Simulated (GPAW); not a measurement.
# Energy loss in KF at growing momentum

Carobbiite (KF) in the cubic space group Fm3̄m, with a = 5.344 Å. GPAW computed the loss function with PBE in the random-phase approximation, with local fields, on 11 × 11 × 11 k-points and with Lorentzian lines of 0.30 eV full width. Each curve belongs to one momentum that the fast electron hands over, and is widened by a Gaussian of 0.8 eV, much as a spectrometer would do.

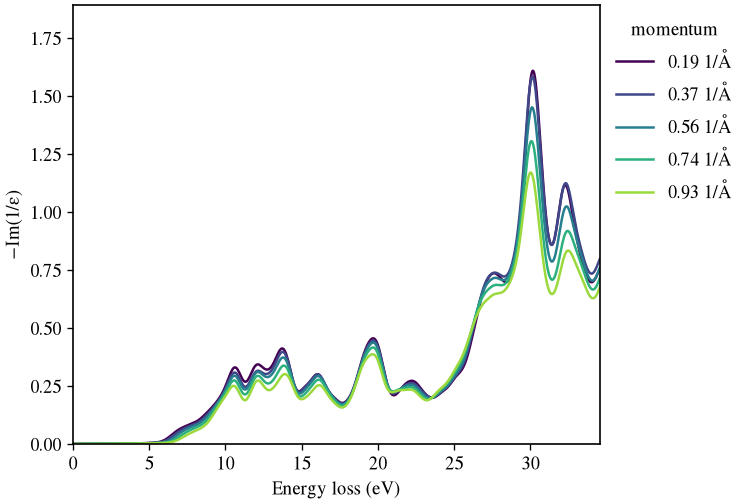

| momentum (1/Å) | highest point (eV) | its height |
| --- | --- | --- |
| 0.19 | 30.2 | 1.61 |
| 0.37 | 30.2 | 1.58 |
| 0.56 | 30.1 | 1.45 |
| 0.74 | 30.1 | 1.31 |
| 0.93 | 30.0 | 1.17 |

The highest point hardly moves, staying within 0.2 eV, while its height goes from 1.61 to 1.17. The momentum points along a body diagonal of the cube.

Small ripples in the curves can come from the mesh. PBE's too small a gap and the missing excitons shift and reshape the losses near the onset.

Wall times in the study that this comes from, which may hold more runs than are used here (GPAW, PBE, KF, 2 atoms, cutoff 500 eV), all on 1 thread of Arm Neoverse V2, shared host:

| run | k-mesh | local-field cutoff | wall time |
| --- | --- | --- | --- |
| SCF | 7×7×7 | – | 3.5 s |
| states at fixed density | 11×11×11 | – | 43 s |
| loss spectrum | 11×11×11 | 50 eV | 39 s |

Each time is that of one step. Some steps read the files of earlier runs, which need not all be listed here.
